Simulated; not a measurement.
**GaAsH₂ (triplet): PBE, r2SCAN, PBE0, B3LYP, wB97M-V, B2PLYP over vertical spin and charge gaps, cc-pVTZ**

Aim: run GaAsH₂ (triplet) with these functionals over vertical spin and charge gaps, and hold them against the top wave-function level at the same points.

Method: cc-pVTZ, all electrons in the functionals, frozen cores in the correlation of double hybrids and RPA; program: unnamed code, Gaussian basis.

Plan: PBE, r2SCAN, PBE0, B3LYP, wB97M-V, B2PLYP, at charge 0, triplet; charge 0, singlet; charge 0, quintet; charge 1, doublet; charge 1, quartet.

16 further runs of the same task are left out: 10 for a known fault of the program, 6 set aside as unsound or not needed. Runs told in other sessions of the task aren't counted.

## 1. The geometry

The geometry is a PBE0/def2-TZVP stationary point (not a proven minimum). No spin-orbit coupling is included. The filled d shell of Ga, As may be among the frozen orbitals whatever the setting's name suggests.

4 atoms, charge 0, spin multiplicity 3.

Atoms are counted from 1 here; the program's logs count them from 0.

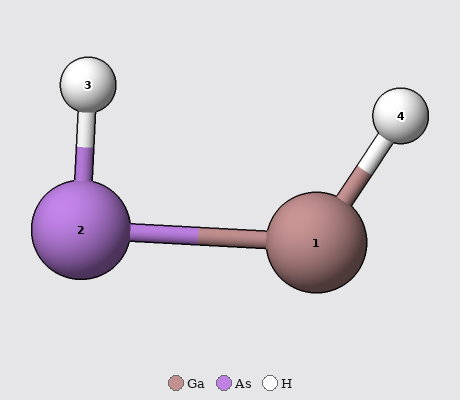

The structure; gallium pink, arsenic purple, hydrogen white; atoms are numbered from 1 in the order of the file.

No dispersion term is added; wB97M-V holds VV10 nonlocal correlation. B3LYP takes the VWN-RPA correlation.

The geometry shown and the zero of energy belong to the point charge 0, triplet. The yardstick, UCCSDT(Q), and other wave-function levels (R restricted, U unrestricted, valence and pair active spaces) come from earlier runs.

## 2. PBE, charge 0, triplet

in.yaml

```yaml
crystal:
  periodic: [false, false, false]
  atoms:
    - {symbol: Ga, position_ang: [0.000000, 0.032957, 1.279135]}
    - {symbol: As, position_ang: [0.000000, 0.007896, -1.202706]}
    - {symbol: H, position_ang: [0.000000, -1.523797, -1.192496]}
    - {symbol: H, position_ang: [0.000000, -1.342833, 2.108760]}
basis:
  gaussian: {orbitals: cc-pVTZ}
magnetization: {spin_polarized: true, initial_magnetization: 2}
hamiltonian: {xc: {name: PBE}}
output: {orbitals: {seedname: orbitals}}
```

Run with:

```console
> dft run in.yaml --threads 2 --pin off --events-out ev --progress --plain --max-ram 16896MiB --backend cuda --devices 0, --max-vram 18GiB
```

Standard output, cut to the lines that bear on the results:

```text
Functional definition: PBE
  name "PBE"
  cite "Perdew, Burke & Ernzerhof, Phys. Rev. Lett. 77, 3865 (1996) doi:10.1103/PhysRevLett.77.3865"
  parent pbe
[...]
854 factors; their error is unknown
[...]
mean field -113235.19886323 eV, -4161.3168046493 hartree, gradient 1.0e-5 eV, S^2 2.003958; 3 other end points of the search recorded, 0 dependent functions left out
reference -113235.19890158 eV, -4161.3168060586 hartree; 34, 32 occupied and 80, 82 virtual orbitals, 854 factors
Total energy: -113235.19890158 eV, -4161.3168060586 hartree
```

It took 2.3 s on 1 × H100 (card shared with other runs) with 2 threads of AMD EPYC 7R13, shared host; peak host memory 0.8 GiB.

From the report: ⟨S²⟩ of the determinant 2.004 (pure triplet: 2.00).

## 3. PBE, charge 0, singlet

Changes to in.yaml since step 2:

```diff
@@ -9,3 +9,3 @@
   gaussian: {orbitals: cc-pVTZ}
-magnetization: {spin_polarized: true, initial_magnetization: 2}
+magnetization: {spin_polarized: true, initial_magnetization: 0}
 hamiltonian: {xc: {name: PBE}}
```

Run with:

```console
> dft run in.yaml --threads 1 --pin off --events-out ev --progress --plain --max-ram 2816MiB --backend cpu
```

Standard output, cut to the lines that bear on the results:

```text
Functional definition: PBE
  name "PBE"
  cite "Perdew, Burke & Ernzerhof, Phys. Rev. Lett. 77, 3865 (1996) doi:10.1103/PhysRevLett.77.3865"
  parent pbe
[...]
854 factors; their error is unknown
[...]
mean field -113235.27924335 eV, -4161.3197585641 hartree, gradient 2.3e-6 eV, S^2 0.450378; 15 other end points of the search recorded, 0 dependent functions left out
reference -113235.27927846 eV, -4161.3197598545 hartree; 33, 33 occupied and 81, 81 virtual orbitals, 854 factors
Total energy: -113235.27927846 eV, -4161.3197598545 hartree
```

It took 24 s on 1 thread of AMD EPYC 7R13, shared host; peak memory 0.31 GiB.

From the report: ⟨S²⟩ of the determinant 0.450 (pure singlet: 0.00).

From charge 0, triplet: -0.080 eV.

## 4. PBE, charge 0, quintet

Changes to in.yaml since step 3:

```diff
@@ -9,3 +9,3 @@
   gaussian: {orbitals: cc-pVTZ}
-magnetization: {spin_polarized: true, initial_magnetization: 0}
+magnetization: {spin_polarized: true, initial_magnetization: 4}
 hamiltonian: {xc: {name: PBE}}
```

Run with:

```console
> dft run in.yaml --threads 2 --pin off --events-out ev --progress --plain --max-ram 16896MiB --backend cuda --devices 0, --max-vram 18GiB
```

Standard output, cut to the lines that bear on the results:

```text
Functional definition: PBE
  name "PBE"
  cite "Perdew, Burke & Ernzerhof, Phys. Rev. Lett. 77, 3865 (1996) doi:10.1103/PhysRevLett.77.3865"
  parent pbe
[...]
854 factors; their error is unknown
[...]
mean field -113231.68091432 eV, -4161.1875224115 hartree, gradient 7.8e-5 eV, S^2 6.006874; 4 other end points of the search recorded, 0 dependent functions left out
reference -113231.68095488 eV, -4161.1875239020 hartree; 35, 31 occupied and 79, 83 virtual orbitals, 854 factors
Total energy: -113231.68095488 eV, -4161.1875239020 hartree
```

Run time: 1.9 s. Hardware: 1 × H100 (card shared with other runs) with 2 threads of AMD EPYC 7R13, shared host; peak host memory 0.8 GiB.

From the report: ⟨S²⟩ of the determinant 6.007 (pure quintet: 6.00).

From charge 0, triplet: +3.518 eV.

## 5. PBE, charge 1, doublet

Changes to in.yaml since step 4:

```diff
@@ -9,3 +9,4 @@
   gaussian: {orbitals: cc-pVTZ}
-magnetization: {spin_polarized: true, initial_magnetization: 4}
+total_charge: 1
+magnetization: {spin_polarized: true, initial_magnetization: 1}
 hamiltonian: {xc: {name: PBE}}
```

The command is unchanged.

Standard output, cut to the lines that bear on the results:

```text
Functional definition: PBE
  name "PBE"
  cite "Perdew, Burke & Ernzerhof, Phys. Rev. Lett. 77, 3865 (1996) doi:10.1103/PhysRevLett.77.3865"
  parent pbe
[...]
854 factors; their error is unknown
[...]
mean field -113227.74802586 eV, -4161.0429914261 hartree, gradient 4.0e-5 eV, S^2 0.760997; 9 other end points of the search recorded, 0 dependent functions left out
reference -113227.74806681 eV, -4161.0429929310 hartree; 33, 32 occupied and 81, 82 virtual orbitals, 854 factors
Total energy: -113227.74806681 eV, -4161.0429929310 hartree
```

Wall time 3.4 s (1 × H100 (card shared with other runs) with 2 threads of AMD EPYC 7R13, shared host); peak host memory 0.8 GiB.

From the report: ⟨S²⟩ of the determinant 0.761 (pure doublet: 0.75).

From charge 0, triplet: +7.451 eV.

## 6. PBE, charge 1, quartet

Changes to in.yaml since step 5:

```diff
@@ -10,3 +10,3 @@
 total_charge: 1
-magnetization: {spin_polarized: true, initial_magnetization: 1}
+magnetization: {spin_polarized: true, initial_magnetization: 3}
 hamiltonian: {xc: {name: PBE}}
```

The command is unchanged.

Standard output, cut to the lines that bear on the results:

```text
Functional definition: PBE
  name "PBE"
  cite "Perdew, Burke & Ernzerhof, Phys. Rev. Lett. 77, 3865 (1996) doi:10.1103/PhysRevLett.77.3865"
  parent pbe
[...]
854 factors; their error is unknown
[...]
mean field -113226.18006568 eV, -4160.9853699523 hartree, gradient 7.7e-5 eV, S^2 3.758016; 0 other end points of the search recorded, 0 dependent functions left out
reference -113226.18010733 eV, -4160.9853714828 hartree; 34, 31 occupied and 80, 83 virtual orbitals, 854 factors
Total energy: -113226.18010733 eV, -4160.9853714828 hartree
```

It took 2 s on 1 × H100 (card shared with other runs) with 2 threads of AMD EPYC 7R13, shared host; peak host memory 0.8 GiB.

From the report: ⟨S²⟩ of the determinant 3.758 (pure quartet: 3.75).

From charge 0, triplet: +9.019 eV.

## 7. r2SCAN, charge 0, triplet

Changes to in.yaml since step 6:

```diff
@@ -9,5 +9,3 @@
   gaussian: {orbitals: cc-pVTZ}
-total_charge: 1
-magnetization: {spin_polarized: true, initial_magnetization: 3}
-hamiltonian: {xc: {name: PBE}}
-output: {orbitals: {seedname: orbitals}}
+magnetization: {spin_polarized: true, initial_magnetization: 2}
+hamiltonian: {xc: {name: r2SCAN}}
```

The command is unchanged.

Standard output, cut to the lines that bear on the results:

```text
Functional definition: r2SCAN
  name "r2SCAN"
  cite "Furness, Kaplan, Ning, Perdew & Sun, J. Phys. Chem. Lett. 11, 8208 (2020) doi:10.1021/acs.jpclett.0c02405"
  cite "Furness, Kaplan, Ning, Perdew & Sun, J. Phys. Chem. Lett. 11, 9248 (2020) doi:10.1021/acs.jpclett.0c03077"
  parent r2scan
[...]
854 factors; their error is unknown
[...]
mean field -113251.85151680 eV, -4161.9287783803 hartree, gradient 3.5e-5 eV, S^2 2.009296; 0 other end points of the search recorded, 0 dependent functions left out
reference -113251.85153159 eV, -4161.9287789237 hartree; 34, 32 occupied and 80, 82 virtual orbitals, 854 factors
Total energy: -113251.85153159 eV, -4161.9287789237 hartree
```

It took 1.9 s on 1 × H100 (card shared with other runs) with 2 threads of AMD EPYC 7R13, shared host; peak host memory 0.83 GiB.

From the report: ⟨S²⟩ of the determinant 2.009 (pure triplet: 2.00).

## 8. r2SCAN, charge 0, singlet

Changes to in.yaml since step 7:

```diff
@@ -9,3 +9,4 @@
   gaussian: {orbitals: cc-pVTZ}
-magnetization: {spin_polarized: true, initial_magnetization: 2}
+magnetization: {spin_polarized: true, initial_magnetization: 0}
 hamiltonian: {xc: {name: r2SCAN}}
+output: {forces: true}
```

Run with:

```console
> dft run in.yaml --threads 1 --pin off --events-out ev --progress --plain --max-ram 2816MiB --backend cpu
```

Standard output:

```text
Functional definition: r2SCAN
  name "r2SCAN"
  cite "Furness, Kaplan, Ning, Perdew & Sun, J. Phys. Chem. Lett. 11, 8208 (2020) doi:10.1021/acs.jpclett.0c02405"
  cite "Furness, Kaplan, Ning, Perdew & Sun, J. Phys. Chem. Lett. 11, 9248 (2020) doi:10.1021/acs.jpclett.0c03077"
  parent r2scan
  parameter k0 = 0.174
  parameter k1 = 0.065
  parameter a1 = 4.9479
  exchange = r2scan_x(k0 = k0, k1 = k1, a1 = a1)
  correlation = r2scan_c
854 factors; their error is unknown
mean field evaluation 1: about -113248.1287 eV, gradient 2.2e1 eV
mean field evaluation 2: about -113196.9845 eV, gradient 6.9e1 eV
mean field evaluation 4: about -113243.8354 eV, gradient 2.1e1 eV
mean field evaluation 8: about -113251.6409 eV, gradient 1.6e-1 eV
mean field evaluation 16: about -113251.6227 eV, gradient 7.2e-4 eV
mean field evaluation 32: about -113251.7826 eV, gradient 2.6e-1 eV
mean field evaluation 64: about -113251.6227 eV, gradient 7.2e-3 eV
mean field evaluation 96: about -113249.2654 eV, gradient 8.4e0 eV
mean field evaluation 128: about -113251.6106 eV, gradient 4.9e-1 eV
mean field evaluation 160: about -113251.7770 eV, gradient 6.4e-1 eV
mean field -113251.78452147 eV, -4161.9263163474 hartree, gradient 5.5e-6 eV, S^2 0.875561; 12 other end points of the search recorded, 0 dependent functions left out
the calculation of the forces begins
reference -113251.78453619 eV, -4161.9263168883 hartree; 33, 33 occupied and 81, 81 virtual orbitals, 854 factors
WARN: the results are in doubt because the forces break the atoms' symmetry
Total energy: -113251.78453619 eV, -4161.9263168883 hartree
Atom 0 at     0.000000     0.032957     1.279135 Å, force    -0.300373    -0.439852    -0.520064 eV/Å
Atom 1 at     0.000000     0.007896    -1.202706 Å, force     0.278616     0.215087     0.263629 eV/Å
Atom 2 at     0.000000    -1.523797    -1.192496 Å, force    -0.203993     0.012058     0.153289 eV/Å
Atom 3 at     0.000000    -1.342833     2.108760 Å, force     0.225749     0.212707     0.103146 eV/Å
Dipole moment:     0.083380     0.029768     0.194567 e Å
In doubt: the forces break the atoms' symmetry
```

Wall time 80 s (1 thread of AMD EPYC 7R13, shared host); peak memory 0.35 GiB.

From the report: ⟨S²⟩ of the determinant 0.876 (pure singlet: 0.00). The determinant of r2SCAN (⟨S²⟩ 0.88) is far from a pure spin state, so its energy mixes those of several spin states; that is harmless only where they are near-degenerate. Mind the lines of doubt at the end of the log.

From charge 0, triplet: +0.067 eV.

## 9. r2SCAN, charge 0, quintet

Changes to in.yaml since step 8:

```diff
@@ -9,3 +9,3 @@
   gaussian: {orbitals: cc-pVTZ}
-magnetization: {spin_polarized: true, initial_magnetization: 0}
+magnetization: {spin_polarized: true, initial_magnetization: 4}
 hamiltonian: {xc: {name: r2SCAN}}
```

Run with:

```console
> dft run in.yaml --threads 2 --pin off --events-out ev --progress --plain --max-ram 16896MiB --backend cuda --devices 0, --max-vram 18GiB
```

Standard output:

```text
Functional definition: r2SCAN
  name "r2SCAN"
  cite "Furness, Kaplan, Ning, Perdew & Sun, J. Phys. Chem. Lett. 11, 8208 (2020) doi:10.1021/acs.jpclett.0c02405"
  cite "Furness, Kaplan, Ning, Perdew & Sun, J. Phys. Chem. Lett. 11, 9248 (2020) doi:10.1021/acs.jpclett.0c03077"
  parent r2scan
  parameter k0 = 0.174
  parameter k1 = 0.065
  parameter a1 = 4.9479
  exchange = r2scan_x(k0 = k0, k1 = k1, a1 = a1)
  correlation = r2scan_c
854 factors; their error is unknown
mean field evaluation 1: about -113247.3050 eV, gradient 1.5e1 eV
mean field evaluation 2: about -113245.6170 eV, gradient 2.0e1 eV
mean field evaluation 4: about -113248.4235 eV, gradient 1.4e0 eV
mean field evaluation 8: about -113248.4293 eV, gradient 5.1e-2 eV
mean field evaluation 16: about -113248.4152 eV, gradient 7.1e-5 eV
mean field evaluation 32: about -113248.4152 eV, gradient 7.1e-5 eV
mean field -113248.41524392 eV, -4161.8024976811 hartree, gradient 7.1e-5 eV, S^2 6.014926; 3 other end points of the search recorded, 0 dependent functions left out
the calculation of the forces begins
reference -113248.41525890 eV, -4161.8024982317 hartree; 35, 31 occupied and 79, 83 virtual orbitals, 854 factors
Total energy: -113248.41525890 eV, -4161.8024982317 hartree
Atom 0 at     0.000000     0.032957     1.279135 Å, force     0.000000     1.234462     1.868068 eV/Å
Atom 1 at     0.000000     0.007896    -1.202706 Å, force    -0.000000    -0.848731    -0.956394 eV/Å
Atom 2 at     0.000000    -1.523797    -1.192496 Å, force     0.000000     0.127806    -0.476554 eV/Å
Atom 3 at     0.000000    -1.342833     2.108760 Å, force    -0.000000    -0.513537    -0.435121 eV/Å
Dipole moment:     0.000000    -0.118402    -0.583637 e Å
```

Wall time 2.3 s (1 × H100 (card shared with other runs) with 2 threads of AMD EPYC 7R13, shared host); peak host memory 0.83 GiB.

From the report: ⟨S²⟩ of the determinant 6.015 (pure quintet: 6.00).

From charge 0, triplet: +3.436 eV.

## 10. r2SCAN, charge 1, doublet

Changes to in.yaml since step 9:

```diff
@@ -9,4 +9,4 @@
   gaussian: {orbitals: cc-pVTZ}
-magnetization: {spin_polarized: true, initial_magnetization: 4}
+total_charge: 1
+magnetization: {spin_polarized: true, initial_magnetization: 1}
 hamiltonian: {xc: {name: r2SCAN}}
-output: {forces: true}
```

Launched as before.

Standard output, cut to the lines that bear on the results:

```text
Functional definition: r2SCAN
  name "r2SCAN"
  cite "Furness, Kaplan, Ning, Perdew & Sun, J. Phys. Chem. Lett. 11, 8208 (2020) doi:10.1021/acs.jpclett.0c02405"
  cite "Furness, Kaplan, Ning, Perdew & Sun, J. Phys. Chem. Lett. 11, 9248 (2020) doi:10.1021/acs.jpclett.0c03077"
  parent r2scan
[...]
854 factors; their error is unknown
[...]
mean field -113244.18846925 eV, -4161.6471665771 hartree, gradient 6.7e-6 eV, S^2 0.772731; 5 other end points of the search recorded, 0 dependent functions left out
reference -113244.18848570 eV, -4161.6471671815 hartree; 33, 32 occupied and 81, 82 virtual orbitals, 854 factors
Total energy: -113244.18848570 eV, -4161.6471671815 hartree
```

Run time: 2.9 s. Hardware: 1 × H100 (card shared with other runs) with 2 threads of AMD EPYC 7R13, shared host; peak host memory 0.83 GiB.

From the report: ⟨S²⟩ of the determinant 0.773 (pure doublet: 0.75).

From charge 0, triplet: +7.663 eV.

## 11. r2SCAN, charge 1, quartet

Changes to in.yaml since step 10:

```diff
@@ -10,3 +10,3 @@
 total_charge: 1
-magnetization: {spin_polarized: true, initial_magnetization: 1}
+magnetization: {spin_polarized: true, initial_magnetization: 3}
 hamiltonian: {xc: {name: r2SCAN}}
```

Launched as before.

Standard output, cut to the lines that bear on the results:

```text
Functional definition: r2SCAN
  name "r2SCAN"
  cite "Furness, Kaplan, Ning, Perdew & Sun, J. Phys. Chem. Lett. 11, 8208 (2020) doi:10.1021/acs.jpclett.0c02405"
  cite "Furness, Kaplan, Ning, Perdew & Sun, J. Phys. Chem. Lett. 11, 9248 (2020) doi:10.1021/acs.jpclett.0c03077"
  parent r2scan
[...]
854 factors; their error is unknown
[...]
mean field -113242.79604146 eV, -4161.5959957995 hartree, gradient 2.9e-5 eV, S^2 3.769325; 0 other end points of the search recorded, 0 dependent functions left out
reference -113242.79605728 eV, -4161.5959963809 hartree; 34, 31 occupied and 80, 83 virtual orbitals, 854 factors
Total energy: -113242.79605728 eV, -4161.5959963809 hartree
```

Run time: 2.3 s. Hardware: 1 × H100 (card shared with other runs) with 2 threads of AMD EPYC 7R13, shared host; peak host memory 0.82 GiB.

From the report: ⟨S²⟩ of the determinant 3.769 (pure quartet: 3.75).

From charge 0, triplet: +9.055 eV.

## 12. PBE0, charge 0, triplet

Changes to in.yaml since step 11:

```diff
@@ -9,4 +9,4 @@
   gaussian: {orbitals: cc-pVTZ}
-total_charge: 1
-magnetization: {spin_polarized: true, initial_magnetization: 3}
-hamiltonian: {xc: {name: r2SCAN}}
+magnetization: {spin_polarized: true, initial_magnetization: 2}
+hamiltonian: {xc: {name: PBE0}}
+output: {orbitals: {seedname: orbitals}}
```

The command is unchanged.

Standard output, cut to the lines that bear on the results:

```text
Functional definition: PBE0
  name "PBE0"
  cite "Adamo & Barone, J. Chem. Phys. 110, 6158 (1999) doi:10.1063/1.478522"
  cite "Perdew, Burke & Ernzerhof, Phys. Rev. Lett. 77, 3865 (1996) doi:10.1103/PhysRevLett.77.3865"
  parent pbe
[...]
727 factors; integrals over basis functions are off by at most 1.3e-3 eV
[...]
mean field -113238.11062251 eV, -4161.4238098290 hartree, gradient 2.7e-5 eV, S^2 2.006669; 1 other end points of the search recorded, 0 dependent functions left out
reference -113238.11065130 eV, -4161.4238108872 hartree; 34, 32 occupied and 80, 82 virtual orbitals, 727 factors
Total energy: -113238.11065130 eV, -4161.4238108872 hartree
```

Run time: 1.6 s. Hardware: 1 × H100 (card shared with other runs) with 2 threads of AMD EPYC 7R13, shared host; peak host memory 0.8 GiB.

From the report: ⟨S²⟩ of the determinant 2.007 (pure triplet: 2.00).

## 13. PBE0, charge 0, singlet

Changes to in.yaml since step 12:

```diff
@@ -9,4 +9,4 @@
   gaussian: {orbitals: cc-pVTZ}
-magnetization: {spin_polarized: true, initial_magnetization: 2}
+magnetization: {spin_polarized: true, initial_magnetization: 0}
 hamiltonian: {xc: {name: PBE0}}
-output: {orbitals: {seedname: orbitals}}
+output: {forces: true, orbitals: {seedname: orbitals}}
```

Run with:

```console
> dft run in.yaml --threads 1 --pin off --events-out ev --progress --plain --max-ram 2816MiB --backend cpu
```

Standard output:

```text
Functional definition: PBE0
  name "PBE0"
  cite "Adamo & Barone, J. Chem. Phys. 110, 6158 (1999) doi:10.1063/1.478522"
  cite "Perdew, Burke & Ernzerhof, Phys. Rev. Lett. 77, 3865 (1996) doi:10.1103/PhysRevLett.77.3865"
  parent pbe
  parameter a = 0.25
  parameter kappa = 0.804
  parameter beta = 0.06672455060314922
  exchange = (1 - a)*pbe_x(kappa = kappa, mu = beta*pi^2/3) + a*exact_x
  correlation = pbe_c(beta = beta)
727 factors; integrals over basis functions are off by at most 1.3e-3 eV
mean field evaluation 1: about -113235.2363 eV, gradient 1.9e1 eV
mean field evaluation 2: about -113216.1198 eV, gradient 4.8e1 eV
mean field evaluation 4: about -113237.7851 eV, gradient 3.7e0 eV
mean field evaluation 8: about -113237.9086 eV, gradient 1.2e-1 eV
mean field evaluation 16: about -113237.9087 eV, gradient 5.7e-5 eV
mean field evaluation 32: about -113238.0211 eV, gradient 3.0e-1 eV
mean field evaluation 64: about -113238.0323 eV, gradient 5.7e-5 eV
mean field evaluation 96: about -113237.9079 eV, gradient 5.8e-2 eV
mean field evaluation 128: about -113238.0323 eV, gradient 4.3e-3 eV
mean field -113238.03229992 eV, -4161.4209315268 hartree, gradient 2.1e-10 eV, S^2 1.006876; 7 other end points of the search recorded, 0 dependent functions left out
the calculation of the forces begins
reference -113238.03232799 eV, -4161.4209325584 hartree; 33, 33 occupied and 81, 81 virtual orbitals, 727 factors
WARN: the results are in doubt because the forces break the atoms' symmetry
Total energy: -113238.03232799 eV, -4161.4209325584 hartree
Atom 0 at     0.000000     0.032957     1.279135 Å, force    -0.011765    -0.038406     0.007814 eV/Å
Atom 1 at     0.000000     0.007896    -1.202706 Å, force     0.010913     0.001215     0.019282 eV/Å
Atom 2 at     0.000000    -1.523797    -1.192496 Å, force    -0.007990    -0.003002    -0.005279 eV/Å
Atom 3 at     0.000000    -1.342833     2.108760 Å, force     0.008842     0.040193    -0.021818 eV/Å
Dipole moment:     0.003509    -0.007714     0.068605 e Å
In doubt: the forces break the atoms' symmetry
```

Wall time 63 s (1 thread of AMD EPYC 7R13, shared host); peak memory 0.47 GiB.

From the report: ⟨S²⟩ of the determinant 1.007 (pure singlet: 0.00). The determinant of PBE0 (⟨S²⟩ 1.01) is far from a pure spin state, so its energy mixes those of several spin states; that is harmless only where they are near-degenerate. The program marks this result as in doubt; its last lines say why.

From charge 0, triplet: +0.078 eV.

(Part 1 of 3 ends here.)
